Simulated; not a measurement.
# Single-point calculation of SrEuS2 (part 1 of 2)

SrEuS2 (R-3m, 4 atoms in the cell), computed with DFT LDA+U, scalar-relativistic, plane waves, PAW, Ueff = 7 eV on Eu f.

The structure derives from a Materials Project entry. It belongs to a series of runs on one base structure; here: flat spin spiral, q = 0 GAMMA. Figures and captions count atoms from 1; the log counts them from 0 in places.

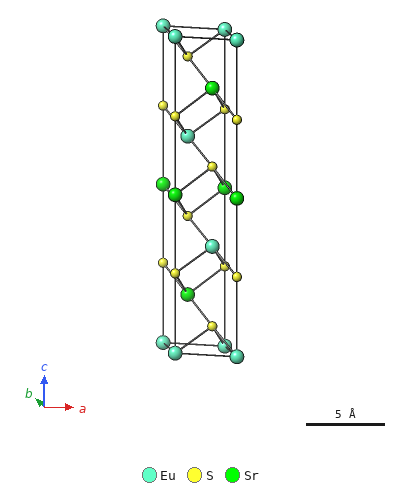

The input geometry (ball-and-stick view of the cell 3 times as large as that of the calculation, set on its symmetry axes, seen slightly off an axis). An atom can appear more than once, as a periodic image.

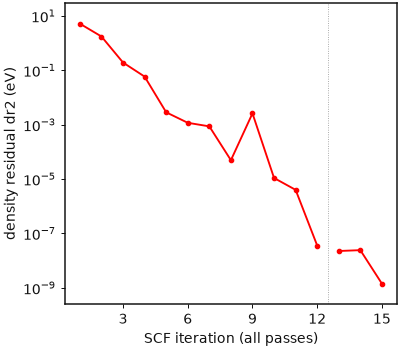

Convergence of the self-consistent field: density residual dr2 against the SCF iteration. The dotted line parts a first SCF on fewer bands from the closing SCF on all bands, which starts from the first one's density. The passes take 12 and 3 iterations.

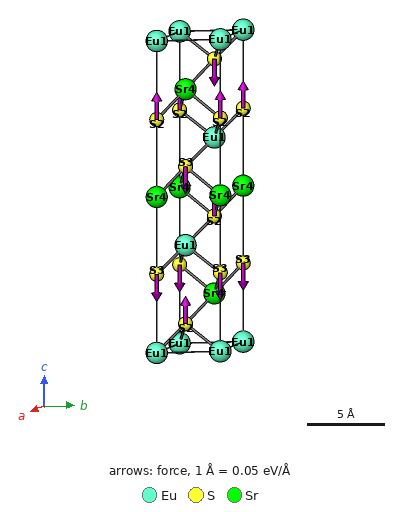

Forces on the atoms as pink arrows (ball-and-stick view of the cell 3 times as large as that of the calculation, set on its symmetry axes, seen slightly off an axis; atoms are numbered from 1 in the order of the input). The largest act on S2, S3 (0.09 eV/Å). The geometry is not a stationary point of this energy.

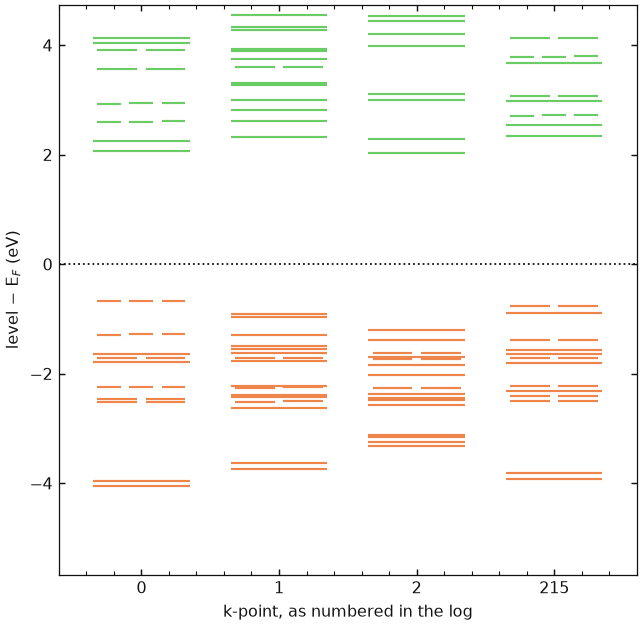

Kohn–Sham levels near the Fermi level (dotted) at the few k-points that the log prints; levels within 0.02 eV of each other stand side by side. Among these points the highest filled and lowest empty levels are 2.69 eV apart; the gap on the full mesh, 1.34 eV, has an edge at a point that isn't printed.

The input and output of the run follow.

The input:
```yaml
crystal:
  lattice:
    - [2.1124919812, 1.219647814, 6.9067893365]
    - [-2.1124919812, 1.219647814, 6.9067893365]
    - [0.0, -2.4392956281, 6.9067893365]
  atoms:
    - { symbol: Eu, position: [0.0, 0.0, 0.0], spin: 7.54, spin_axis: [1.0, 0.0, 0.0] }
    - { symbol: S, position: [0.74804566, 0.74804566, 0.74804566] }
    - { symbol: S, position: [0.25195434, 0.25195434, 0.25195434] }
    - { symbol: Sr, position: [0.5, 0.5, 0.5] }
basis:
  ecutwfc: 420
  ecutrho_ratio: 4
kpoints:
  mp_grid: { grid: [6, 6, 6] }
hamiltonian:
  xc: lda
  hubbard: { sites: [{ species: Eu, l: f, u_eff: 7.0 }] }
scf:
  occupations: { method: gaussian, width: 0.05 }
  lower_state_search: "off"
output:
  forces: true
  stress: false
  eigenvalues: true
  populations: true
  hubbard: { sites: [{ species: Eu, l: f }] }
magnetization:
  noncollinear: true
  spin_orbit: false
  spin_spiral: { q: [0, 0, 0] }
```

Launch command:
```bash
dft run input.yaml --threads 4 --pin off --max-ram 9216MiB --backend cpu --events-out ev --progress --plain --runs-dir out
```

Log:
```
Warning: magnetization.spin_spiral: disabling space-group detection — beside a Hubbard shell, its report or a lock it is not worked out which of the operations that keep the spiral keep those too, and one that does not would average them into another order's, and files of the run's orbitals state none, so no spatial operation reduces the k-mesh or symmetrises the density; of a planar spiral with no Hubbard correction or report and no files of its own orbitals, on a mesh that holds points beside their negatives, k and −k, whose spinors are each other's conjugates with the components exchanged, are solved as one point, and the moment along z is held at nought; crystal.symmetry.detect: false solves the whole mesh
basis.fft_grid_basis auto: the FFT boxes are laid along the combinations [[1, 0, -1], [0, 1, -1], [0, 0, 1]] of the cell's own vectors, 4.225, 4.225 and 7.325 Å long. The dense box has 36×36×54 points. Along the cell's own vectors, as sized, it would have 54×54×54, 2.25 times as many. basis.fft_grid_basis: typed keeps the cell's own vectors: state it where this run's energies or levels are differenced outside the engine with another run's, or held beside a run that keeps those vectors.
Eu: projections on atomic orbitals take those of the free atom [Kr 4d10] 4f7 5s2 5p6 5d0 6s2, of charge +0.00 (hamiltonian.pseudopotentials.projection_atoms); the dataset's partial waves leave at most 1.0e-3 of an orbital's norm unspanned inside its sphere
S: projections on atomic orbitals take those of the free atom [Ne] 3s2 3p4, of charge +0.00 (hamiltonian.pseudopotentials.projection_atoms); the dataset's partial waves leave at most 1.6e-7 of an orbital's norm unspanned inside its sphere
Sr: projections on atomic orbitals take those of the free atom [Ar 3d10] 4s2 4p6 5s2, of charge +0.00 (hamiltonian.pseudopotentials.projection_atoms); the dataset's partial waves leave at most 2.8e-6 of an orbital's norm unspanned inside its sphere
band count auto-derived: 54, from the close of a first SCF at 48 (N_el = 39.0; filled up to band 39; 48 by the electrons, moments and atoms)
Engine: dft, aarch64-unknown-linux-gnu
Pseudopotentials: kind: paw
Pseudopotential: Eu, paw, valence charge 17, recommended cutoff 420 eV (normal), Eu.paw
Pseudopotential: S, paw, valence charge 6, recommended cutoff 420 eV (normal), S.paw
Pseudopotential: Sr, paw, valence charge 10, recommended cutoff 420 eV (normal), Sr.paw
Functional definition: SPW92
  exchange = slater_x
  correlation = pw_c
Crystal: 4 atoms, lattice volume = 106.772 Å³
Basis set: ecut = 420 eV, 2093 PW (Γ), FFT grids on a1−a3, a2−a3, a3
Bands: 48, of which v1, the nominal top of the filled ones, is band 39 counted from 1 (38 counted from 0)
Symmetry: 1 space group operations
k-points: 216
Spin spiral: q = (0, 0, 0) of the reciprocal vectors; moments are told in the frame that turns with it, a site's in that at the site
Non-local potential: Eu, projectors of the file, l = 0: 3, l = 1: 2, l = 2: 2, l = 3: 3
Non-local potential: S, projectors of the file, l = 0: 2, l = 1: 2, l = 2: 2
Non-local potential: Sr, projectors of the file, l = 0: 3, l = 1: 2, l = 2: 2
PAW form: soft (Blöchl's): semilocal exchange-correlation on the pseudo side does not see the compensation charge
PAW frozen core: Eu, regenerated for the run's functional, and the local potential with it (the file was generated under x = pbe(κ = 0.804, μ = 0.2195149727645171), c = pbe(β = 0.06672455060314922))
PAW frozen core: S, regenerated for the run's functional, and the local potential with it (the file was generated under x = pbe(κ = 0.804, μ = 0.2195149727645171), c = pbe(β = 0.06672455060314922))
PAW frozen core: Sr, regenerated for the run's functional, and the local potential with it (the file was generated under x = pbe(κ = 0.804, μ = 0.2195149727645171), c = pbe(β = 0.06672455060314922))
PAW one-centre angular grid: Eu, 590 points (default); XC on 64 Gauss nodes
PAW one-centre angular grid: S, 110 points (default); XC on 64 Gauss nodes
PAW one-centre angular grid: Sr, 110 points (default); XC on 64 Gauss nodes
Initial density: superposition of atomic densities (chi_scale 0.1, normalization cell, long waves kept (reshape's long-wave potential 0.13 eV rms))
Starting moments: Σ|m| = 7.54 μB on 1 of 4 sites
Initial wavefunctions: pseudopotential atomic-orbital guess
Functional: x = slater, c = lda
SCF iter   1: F=—  HF=-13756.930908 eV  |F-HF|=—  |Δ(HF+E_count)|=         —  Δρ=3.30e-1  dr2=5.21e0  dr2_m=2.66e1  ethr=3.10e-3  |M|=7.00e0 ∫|m|=7.34e0 μB  |m|>n=0.0e0 m-floor=0.0e0 τ_xc=1.6e-31  β_m=1.00  ⟨swp⟩=20.4  Hψ=80763  notcnv=0  defer=50
preconditioner: auto → Resta (q_TF=auto, 2.307 Å⁻¹)  ε∞=3.9  [insulator: Δε(μ)=1.478 eV  Ē_g=12.409 eV  σ=0.050 eV  W_gap=1.00  n_scr=28 (ndim 8)  ℏωp=21.3 eV  f_vac=0.000  D(μ)=0.00/eV (n_scr^D=0)  ε∞_Penn≈3.9]
spin=Noncollinear: Resta preconditioning applied to the charge; magnetization (m_x, m_y, m_z) channels mix plain (no charge-response kernel on spin).
SCF iter   2: F=—  HF=-13749.896844 eV  |F-HF|=—  |Δ(HF+E_count)|=    7.03e0  Δρ=4.22e-2  dr2=1.76e0  dr2_m=4.37e-1  ethr=3.10e-3  |M|=7.00e0 ∫|m|=7.20e0 μB  |m|>n=1.4e-3 m-floor=0.0e0 τ_xc=4.0e-21  β_m=1.00  ⟨swp⟩=5.9  Hψ=32459  notcnv=0  defer=932
SCF iter   3: F=—  HF=-13752.326744 eV  |F-HF|=—  |Δ(HF+E_count)|=    2.43e0  Δρ=1.05e-2  dr2=1.94e-1  dr2_m=5.24e-3  ethr=3.10e-3  |M|=7.00e0 ∫|m|=7.17e0 μB  |m|>n=8.1e-4 m-floor=0.0e0 τ_xc=2.0e-21  β_m=1.00  ⟨swp⟩=5.8  Hψ=22698  notcnv=0  defer=961
SCF iter   4: F=—  HF=-13755.187563 eV  |F-HF|=—  |Δ(HF+E_count)|=    2.86e0  Δρ=6.23e-3  dr2=5.90e-2  dr2_m=4.09e-3  ethr=4.97e-4  |M|=7.00e0 ∫|m|=7.17e0 μB  |m|>n=2.4e-4 m-floor=0.0e0 τ_xc=1.9e-21  β_m=0.30  ⟨swp⟩=6.0  Hψ=23337  notcnv=0  defer=925
SCF iter   5: F=—  HF=-13756.653869 eV  |F-HF|=—  |Δ(HF+E_count)|=    1.47e0  Δρ=6.46e-3  dr2=2.87e-3  dr2_m=1.02e-2  ethr=1.51e-4  |M|=7.00e0 ∫|m|=7.15e0 μB  |m|>n=1.4e-5 m-floor=0.0e0 τ_xc=1.7e-21  β_m=0.30  ⟨swp⟩=4.1  Hψ=21755  notcnv=0  defer=944
SCF iter   6: F=—  HF=-13757.167863 eV  |F-HF|=—  |Δ(HF+E_count)|=   5.14e-1  Δρ=5.34e-3  dr2=1.18e-3  dr2_m=6.98e-3  ethr=7.35e-6  |M|=7.00e0 ∫|m|=7.15e0 μB  |m|>n=0.0e0 m-floor=0.0e0 τ_xc=1.5e-21  β_m=0.30  ⟨swp⟩=2.5  Hψ=21701  notcnv=0  defer=942
SCF iter   7: F=—  HF=-13757.396736 eV  |F-HF|=—  |Δ(HF+E_count)|=   2.29e-1  Δρ=5.30e-3  dr2=8.72e-4  dr2_m=6.88e-3  ethr=3.01e-6  |M|=7.00e0 ∫|m|=7.15e0 μB  |m|>n=0.0e0 m-floor=0.0e0 τ_xc=1.2e-21  β_m=0.30  ⟨swp⟩=2.4  Hψ=19247  notcnv=0  defer=942
Mixer restart at iter 7: flushing history
spin-set hold released at iteration 7 (site moments contracting): the magnetisation degrees of freedom join the quasi-Newton model from the next iteration; the mixer history was flushed
SCF iter   8: F=—  HF=-13757.504876 eV  |F-HF|=—  |Δ(HF+E_count)|=   1.08e-1  Δρ=4.02e-3  dr2=4.97e-5  dr2_m=3.95e-3  ethr=2.24e-6  |M|=7.00e0 ∫|m|=7.15e0 μB  |m|>n=0.0e0 m-floor=0.0e0 τ_xc=9.3e-22  β_m=0.65  ⟨swp⟩=2.0  Hψ=18573  notcnv=0  defer=942
SCF iter   9: F=—  HF=-13757.615313 eV  |F-HF|=—  |Δ(HF+E_count)|=   1.10e-1  Δρ=2.24e-3  dr2=2.62e-3  dr2_m=1.23e-3  ethr=1.27e-7  |M|=7.00e0 ∫|m|=7.14e0 μB  |m|>n=0.0e0 m-floor=0.0e0 τ_xc=4.9e-22  β_m=0.52  ⟨swp⟩=4.0  Hψ=31747  notcnv=0  defer=942
SCF iter  10: F=—  HF=-13757.613888 eV  |F-HF|=—  |Δ(HF+E_count)|=   1.43e-3  Δρ=8.68e-4  dr2=1.10e-5  dr2_m=1.84e-4  ethr=1.27e-7  |M|=7.00e0 ∫|m|=7.15e0 μB  |m|>n=0.0e0 m-floor=0.0e0 τ_xc=4.9e-22  β_m=0.76  ⟨swp⟩=3.4  Hψ=25811  notcnv=0  defer=942
SCF iter  11: F=—  HF=-13757.613986 eV  |F-HF|=—  |Δ(HF+E_count)|=   9.80e-5  Δρ=2.10e-4  dr2=4.03e-6  dr2_m=1.08e-5  ethr=2.81e-8  |M|=7.00e0 ∫|m|=7.15e0 μB  |m|>n=0.0e0 m-floor=0.0e0 τ_xc=4.3e-22  β_m=0.88  ⟨swp⟩=2.0  Hψ=18782  notcnv=0  defer=942
SCF iter  12: F=-13757.613987 eV  HF=-13757.613987 eV  |F-HF|=2.15e-8  |Δ(HF+E_count)|=   1.56e-6  Δρ=4.80e-6  dr2=3.61e-8  dr2_m=2.01e-9  ethr=2.56e-10  |M|=7.00e0 ∫|m|=7.15e0 μB  |m|>n=0.0e0 m-floor=0.0e0 τ_xc=4.2e-22  ⟨swp⟩=30.1  Hψ=120485  notcnv=0
SCF 1, on 48 bands, converged in 12 iterations: F = -13757.613987 eV; the run's SCF on all bands comes behind
  greatest PAW one-centre occupation: 0.989 electrons in one spin orbital (limit 2), on the Eu atom at site 0 (counted from 0), in its partial waves of l = 0
The result of the SCF on 48 bands, without a stress, told ahead of the SCF on all bands, whose result is the run's:
SCF converged after 12 iterations
Magnetization: |M| = 7.0000 μB,  M = (+7.0000, +0.0000, +0.0001) μB
Absolute magnetization: 7.1456 μB (∫|m|, with the PAW one-centre terms)
  site 0: m = (+6.8570, +0.0000, +0.0001) μB, |m| = 6.8570 μB  (R = 1.22 Å)
  site 1: m = (-0.0284, -0.0000, -0.0000) μB, |m| = 0.0284 μB  (R = 1.22 Å)
  site 2: m = (-0.0284, -0.0000, -0.0000) μB, |m| = 0.0284 μB  (R = 1.22 Å)
  site 3: m = (+0.0006, -0.0000, +0.0000) μB, |m| = 0.0006 μB  (R = 1.24 Å)
Free energy (F): -13757.613987 eV
Harris-Foulkes:  -13757.613987 eV  (|F-HF|=2.15e-8)
Internal energy: -13757.613987 eV  (E = F + TS)
E sigma→0 (E₀):  -13757.613987 eV
Fermi energy:    7.901685 eV
--- Per-component energies (eV) ---
  E_band       = -130.801107
  E_kinetic    = 811.738222
  E_local      = -3107.848986  (includes V_loc(G=0)·N_el)
  E_nonlocal   = 751.547331
  E_hartree    = 1133.147610
  E_xc         = -540.613459
  E_vxc        = -540.901168  (∫ρ·V_xc dr)
  E_hubbard    = 0.129261  (on-site DFT+U / exact-exchange correction)
  E_vhub       = -24.203792  (the Hubbard potential's part of the band-sum identity)
  E_paw        = -9927.730331  (= ΣΔE_a)
  E_vpaw       = -287.425215  (= ΣTr[D̂ρ^β])
  E_aug_tail   = 0.000001  (compensation charges beyond the density's cutoff)
  E_ewald      = -2879.719055
  E_core_change = 1.735419  (= ΣΔE_core)
  E_smearing   = -0.000000  (= −TS)
  E_closure    = -0.000000  (closes the sum)
  Σ components = -13757.613987   (vs F -13757.613987, Δ=0.00e0)
```

Time and hardware: a run of the LDA+U single point behind this (4 atoms in its input) took 5.3 min on 4 threads of Arm Neoverse V1, with a peak memory of 3.2 GiB. The host was shared, and the program was a development build.
